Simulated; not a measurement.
# B2H4O2S: a spread of methods and bases, part 2 of 2

Gaussian basis; the settings change from run to run. Earlier steps stand in the parts before.

### 8 SVWN5/def2-mTZVPP

This run has density fitting with cc-pVTZ-jkfit.

File in.yaml:

```yaml
crystal:
  periodic: [false, false, false]
  atoms:
    - {symbol: O, position_ang: [0.840192, 1.465950, 0.875532]}
    - {symbol: B, position_ang: [0.348147, 0.275360, 0.413967]}
    - {symbol: O, position_ang: [0.700917, -0.849418, 1.098741]}
    - {symbol: B, position_ang: [-0.668250, 0.123251, -0.952865]}
    - {symbol: S, position_ang: [-1.254014, -1.450919, -1.484000]}
    - {symbol: H, position_ang: [0.555043, 2.215845, 0.350475]}
    - {symbol: H, position_ang: [1.273252, -0.658732, 1.849486]}
    - {symbol: H, position_ang: [-1.046859, 1.036321, -1.630295]}
    - {symbol: H, position_ang: [-0.659927, -2.204058, -0.538242]}
basis:
  gaussian: {orbitals: def2-mTZVPP, fitting: {mean_field: cc-pVTZ-jkfit}}
hamiltonian: {xc: {name: SVWN5}}
output: {forces: true}
```

Launch:

```bash
dft run in.yaml --threads 2 --pin off --events-out ev --progress --plain --max-ram 4352MiB
```

What it wrote:

```text
Functional definition: SVWN5
  name "SVWN5"
  cite "Dirac, Proc. Camb. Phil. Soc. 26, 376 (1930) doi:10.1017/S0305004100016108"
  cite "Slater, Phys. Rev. 81, 385 (1951) doi:10.1103/PhysRev.81.385"
  cite "Vosko, Wilk & Nusair, Can. J. Phys. 58, 1200 (1980) doi:10.1139/p80-159"
  exchange = slater_x
  correlation = vwn5_c
557 factors; integrals over basis functions are off by at most 2.7e-1 eV
mean field evaluation 1: about -16258.4341 eV, gradient 8.0e1 eV
mean field evaluation 2: about -16217.9806 eV, gradient 1.6e2 eV
mean field evaluation 4: about -16270.4405 eV, gradient 1.3e1 eV
mean field evaluation 8: about -16270.9377 eV, gradient 3.0e-1 eV
mean field evaluation 16: about -16270.9379 eV, gradient 1.5e-5 eV
mean field -16270.93794793 eV, -597.9459407486 hartree, gradient 1.5e-5 eV, S^2 0.000000; 0 other end points of the search recorded, 0 dependent functions left out
the calculation of the forces begins
reference -16270.93798532 eV, -597.9459421228 hartree; 23, 23 occupied and 110, 110 virtual orbitals, 557 factors
Total energy: -16270.93798532 eV, -597.9459421228 hartree
Atom 0 at     0.840192     1.465950     0.875532 Å, force     0.165314    -0.713894     0.354174 eV/Å
Atom 1 at     0.348147     0.275360     0.413967 Å, force    -0.126727    -0.053437    -0.164181 eV/Å
Atom 2 at     0.700917    -0.849418     1.098741 Å, force    -0.475706    -0.022207    -0.648482 eV/Å
Atom 3 at    -0.668250     0.123251    -0.952865 Å, force     0.225785    -0.118822     0.329002 eV/Å
Atom 4 at    -1.254014    -1.450919    -1.484000 Å, force    -0.186699     0.336197    -0.313790 eV/Å
Atom 5 at     0.555043     2.215845     0.350475 Å, force    -0.214863     0.555222    -0.393424 eV/Å
Atom 6 at     1.273252    -0.658732     1.849486 Å, force     0.432755     0.124517     0.570881 eV/Å
Atom 7 at    -1.046859     1.036321    -1.630295 Å, force    -0.074676     0.133078    -0.125525 eV/Å
Atom 8 at    -0.659927    -2.204058    -0.538242 Å, force     0.254816    -0.240653     0.391345 eV/Å
Dipole moment:     0.126223     0.143558     0.146797 e Å
```

Run time: 0.9 s. Hardware: 2 threads of Arm Neoverse V2, shared host.

Largest force 0.814 eV/Å, dipole 1.16 D.

### 9 wB97X/6-31G

in.yaml: that of step 8 with these lines changed.

```diff
@@ -13,4 +13,4 @@
 basis:
-  gaussian: {orbitals: def2-mTZVPP, fitting: {mean_field: cc-pVTZ-jkfit}}
-hamiltonian: {xc: {name: SVWN5}}
+  gaussian: {orbitals: 6-31G}
+hamiltonian: {xc: {name: wB97X}}
 output: {forces: true}
```

The command is unchanged.

What it wrote:

```text
Functional definition: wB97X
  name "wB97X"
  cite "Chai & Head-Gordon, J. Chem. Phys. 128, 084106 (2008) doi:10.1063/1.2834918"
  cite "Becke, J. Chem. Phys. 107, 8554 (1997) doi:10.1063/1.475007"
  parameter omega = 0.3/bohr
  parameter cx = 0.157706
  parameter cx1 = 0.726479
  parameter cx2 = 1.04760
  parameter cx3 = -5.70635
  parameter cx4 = 13.2794
  parameter css1 = -4.33879
  parameter css2 = 18.2308
  parameter css3 = -31.7430
  parameter css4 = 17.2901
  parameter cos1 = 2.37031
  parameter cos2 = -11.3995
  parameter cos3 = 6.58405
  parameter cos4 = -3.78132
  # The coefficients of nought are those of the uniform gas.
  exchange = spin_sum(e_x_unif_sr(omega)*poly(b97_u_x, 1 - cx, cx1, cx2, cx3, cx4)) + cx*exact_x_sr(omega)
      + exact_x_lr(omega)
  correlation = spin_sum(e_c_pw_same_spin*poly(b97_u_same, 1, css1, css2, css3, css4))
      + integral(e_c_pw_opposite_spin*poly(b97_u_opposite, 1, cos1, cos2, cos3, cos4))
670 factors; integrals over basis functions are off by at most 2.6e-4 eV
255 factors; integrals over basis functions are off by at most 4.3e-6 eV
mean field evaluation 1: about -16340.1596 eV, gradient 5.3e1 eV
mean field evaluation 2: about -16340.6523 eV, gradient 5.4e1 eV
mean field evaluation 4: about -16345.3909 eV, gradient 5.9e-1 eV
mean field evaluation 8: about -16345.4944 eV, gradient 7.9e-2 eV
mean field evaluation 16: about -16345.4945 eV, gradient 2.1e-5 eV
mean field -16345.49446454 eV, -600.6858421977 hartree, gradient 2.1e-5 eV, S^2 0.000000; 0 other end points of the search recorded, 0 dependent functions left out
the calculation of the forces begins
reference -16345.49444183 eV, -600.6858413631 hartree; 23, 23 occupied and 34, 34 virtual orbitals, 670 factors
Total energy: -16345.49444183 eV, -600.6858413631 hartree
Atom 0 at     0.840192     1.465950     0.875532 Å, force     0.207042     0.373696     0.217254 eV/Å
Atom 1 at     0.348147     0.275360     0.413967 Å, force    -0.742497    -0.338116    -0.957311 eV/Å
Atom 2 at     0.700917    -0.849418     1.098741 Å, force     0.026645    -0.460789     0.118403 eV/Å
Atom 3 at    -0.668250     0.123251    -0.952865 Å, force     0.318987     1.044905     0.254841 eV/Å
Atom 4 at    -1.254014    -1.450919    -1.484000 Å, force    -0.449423    -0.597906    -0.512148 eV/Å
Atom 5 at     0.555043     2.215845     0.350475 Å, force     0.049046     0.665524    -0.051410 eV/Å
Atom 6 at     1.273252    -0.658732     1.849486 Å, force     0.353319    -0.259875     0.530892 eV/Å
Atom 7 at    -1.046859     1.036321    -1.630295 Å, force     0.036403     0.014946     0.047596 eV/Å
Atom 8 at    -0.659927    -2.204058    -0.538242 Å, force     0.200478    -0.442385     0.351883 eV/Å
Dipole moment:     0.204882     0.306216     0.226073 e Å
```

Wall time 3.1 s (2 threads of Arm Neoverse V2, shared host).

Largest force 1.258 eV/Å, dipole 2.08 D.

### 10 wB97M-V/6-31G*

Options: atoms shaken by 0.03 Å, density fitting with cc-pVTZ-jkfit, a grid of angular degree 11, high accuracy.

File in.yaml:

```yaml
crystal:
  periodic: [false, false, false]
  atoms:
    - {symbol: O, position_ang: [0.832583, 1.461240, 0.879372]}
    - {symbol: B, position_ang: [0.368010, 0.226967, 0.377130]}
    - {symbol: O, position_ang: [0.703967, -0.845073, 1.057459]}
    - {symbol: B, position_ang: [-0.723040, 0.121047, -0.995988]}
    - {symbol: S, position_ang: [-1.263750, -1.437659, -1.506767]}
    - {symbol: H, position_ang: [0.566011, 2.211885, 0.312064]}
    - {symbol: H, position_ang: [1.291911, -0.677229, 1.863588]}
    - {symbol: H, position_ang: [-1.083977, 1.047680, -1.661983]}
    - {symbol: H, position_ang: [-0.620072, -2.235786, -0.548161]}
basis:
  gaussian: {orbitals: "6-31G*", fitting: {mean_field: cc-pVTZ-jkfit}, final_grid: {core_spheres: 5, valence_spheres: 4, degree: 11}}
hamiltonian: {xc: {name: wB97M-V}}
accuracy: high
```

The command is unchanged.

What it wrote:

```text
Functional definition: wB97M-V
  name "wB97M-V"
  cite "Mardirossian & Head-Gordon, J. Chem. Phys. 144, 214110 (2016) doi:10.1063/1.4952647"
  cite "Becke, J. Chem. Phys. 107, 8554 (1997) doi:10.1063/1.475007"
  cite "Vydrov & Van Voorhis, J. Chem. Phys. 133, 244103 (2010) doi:10.1063/1.3521275"
  # Of w^i u^j: cxij and so on, Table III.
  parameter omega = 0.3/bohr
  parameter cx = 0.15
  parameter cx01 = 1.007
  parameter cx10 = 0.259
  parameter css00 = 0.443
  parameter css04 = -1.437
  parameter css10 = -4.535
  parameter css20 = -3.390
  parameter css43 = 4.278
  parameter cos00 = 1.000
  parameter cos10 = 1.358
  parameter cos20 = 2.924
  parameter cos21 = -8.812
  parameter cos60 = -1.390
  parameter cos61 = 9.142
  parameter b = 6.0
  parameter c = 0.01
  gx(w, u) = 1 - cx + cx01*u + cx10*w
  gss(w, u) = css00 + css04*u^4 + css10*w + css20*w^2 + css43*w^4*u^3
  gos(w, u) = cos00 + cos10*w + (cos20 + cos21*u)*w^2 + (cos60 + cos61*u)*w^6
  exchange = spin_sum(e_x_unif_sr(omega)*gx(b97_w, b97_u_x)) + cx*exact_x_sr(omega) + exact_x_lr(omega)
  correlation = spin_sum(e_c_pw_mod_same_spin*gss(b97_w, b97_u_same))
      + integral(e_c_pw_mod_opposite_spin*gos(b97_w_opposite, b97_u_opposite)) + vv10(b, c)
557 factors; integrals over basis functions are off by at most 1.9e-1 eV
557 factors; integrals over basis functions are off by at most 6.6e-8 eV
mean field evaluation 1: about -16341.9151 eV, gradient 5.1e1 eV
mean field evaluation 2: about -16342.4119 eV, gradient 5.2e1 eV
mean field evaluation 4: about -16346.7149 eV, gradient 1.2e0 eV
mean field evaluation 8: about -16346.7197 eV, gradient 5.4e-2 eV
mean field evaluation 16: about -16346.7197 eV, gradient 9.0e-6 eV
mean field -16346.71969858 eV, -600.7308687183 hartree, gradient 4.6e-8 eV, S^2 0.000000; 0 other end points of the search recorded, 0 dependent functions left out
reference -16346.71970307 eV, -600.7308688834 hartree; 23, 23 occupied and 64, 64 virtual orbitals, 557 factors
Total energy: -16346.71970307 eV, -600.7308688834 hartree
```

It took 20 s on 2 threads of Arm Neoverse V2, shared host.

### 11 All runs side by side

| level | charge | multiplicity | geometry | functions | energy (eV) | time |
| --- | --- | --- | --- | --- | --- | --- |
| B97M-V/def2-TZVP | 0 | 3 | relaxed | 185 | -16345.724 | 52 s |
| HSE06/cc-pVTZ | 0 | 1 | relaxed | 210 | -16342.588 | 3.6 s |
| LC-wPBE/x2c-TZVPPall | 0 | 3 | shaken | 222 | -16371.571 | 4.6 s |
| RPBE/cc-pVTZ | 0 | 1 | scaled | 210 | -16349.864 | 2.4 s |
| LC-wPBE/cc-pVTZ | 0 | 1 | relaxed | 210 | -16346.306 | 5.5 s |
| CAM-B3LYP/pcseg-2 | 0 | 1 | shaken | 210 | -16350.622 | 6.5 s |
| SVWN5/def2-mTZVPP | 0 | 1 | relaxed | 133 | -16270.938 | 0.9 s |
| wB97X/6-31G | 0 | 1 | relaxed | 57 | -16345.494 | 3.1 s |
| wB97M-V/6-31G* | 0 | 1 | shaken | 87 | -16346.720 | 20 s |

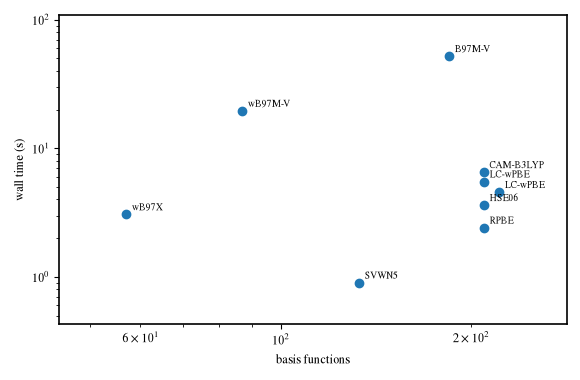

Wall time against the number of basis functions (shared host).

### 12 Outcome

This closing draws on all 2 parts.

```
                                         quantity                     value
                                             runs                         9
                                         quickest  SVWN5/def2-mTZVPP, 0.9 s
                                          slowest    B97M-V/def2-TZVP, 52 s
spread of total energies, same state and geometry                   75.4 eV
                  dipole, same state and geometry            1.16 to 2.08 D
```

What this shows: B97M-V/def2-TZVP took 58 times as long as SVWN5/def2-mTZVPP. The jobs differ in tasks and options as well as level. The totals spread over 75 eV; they can't be compared across methods or bases. At the PBE0-D4/def2-TZVP geometry and in the same state, runs without warnings or point charges leave forces up to 1.26 eV/Å (wB97X/6-31G), against 6.4 eV/Å where the atoms were moved. At that geometry and state the dipole changes by 79 % between the lowest and highest value.
